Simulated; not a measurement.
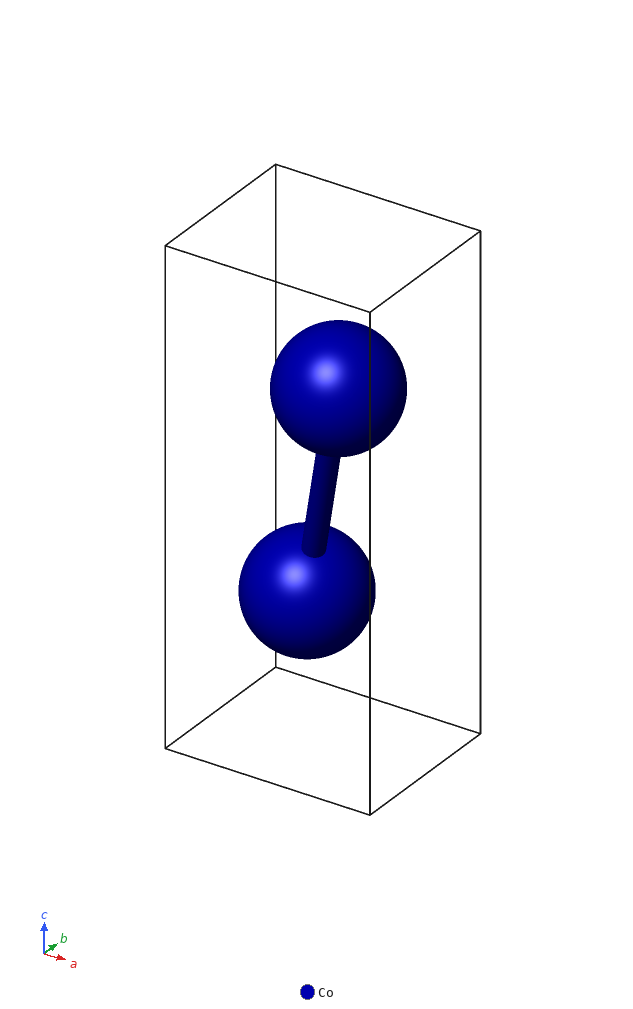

View slightly off an axis, drawn as a ball-and-stick model. One conventional unit cell is outlined, and atoms on its boundary appear in each equivalent place.

The bonds drawn are Co–Co up to 2.86 Å (cut-off distances).

Q: How many atoms are there in one cell?

A: 2 (cobalt), counting shared atoms by their share.

Q: What space-group symmetry does the structure have?

A: P6_3/mmc (No. 194), with Co on 2c.

Q: What structure family is shown?

A: Hexagonal close-packed (Mg type).

Its origin is a measured structure from the Crystallography Open Database. The cell was then strained or its atoms displaced on purpose. The atoms were relaxed in a fixed cell with DFT, PBE, plane-wave PAW, scalar-relativistic, frozen cores.

At this level of theory the cell isn't at rest (stretched, at -14 GPa), so its distances can differ from those at equilibrium, the more so the softer the solid.

The run behind this (2 atoms in its input) needed 72 s of wall time on one thread of Intel Xeon at 2.5 GHz (Skylake/Cascade Lake), with a peak memory of 0.6 GiB. The host was shared, so the time is rough. The program was a development build.
